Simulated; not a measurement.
# A hop: V_Br in CsBr

A Br vacancy in CsBr (Pm3̄m), in a supercell of 54 atoms with charge +1. A path for a Br atom between two relaxed sites was found by the nudged elastic band method with five images, the highest of which climbs to the saddle (PBEsol). Points are images; the line only guides the eye.

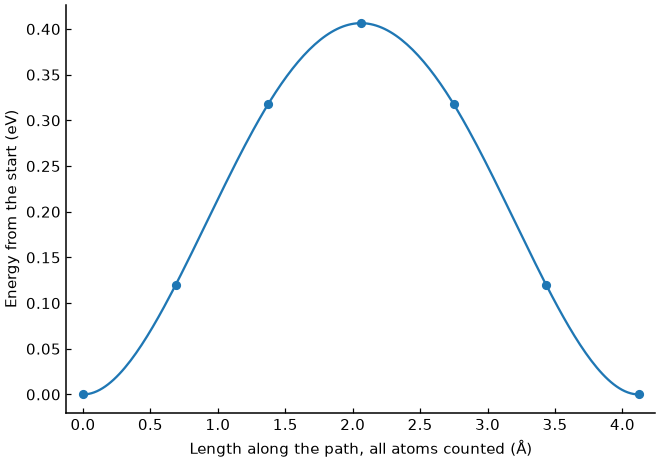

The barrier is 0.41 eV, the same both ways to within 0.01 eV. At the highest image the moving Br atom is 3.31 Å from its nearest neighbour, a Cs atom, against 3.65 Å at the start. With an assumed attempt frequency of 10¹³ per second, that means about 3.9 × 10⁹ hops per second at 600 K. No image-charge correction is applied; it largely cancels along a path at fixed charge.

Unless a measurement is named, the values are calculated.

Measured cost: 10 min on 4 threads of Arm Neoverse V1, shared host (nudged elastic band, PBEsol, Cs27Br26, 53 atoms, charge +1, k-mesh 1×1×1, cutoff 420 eV).
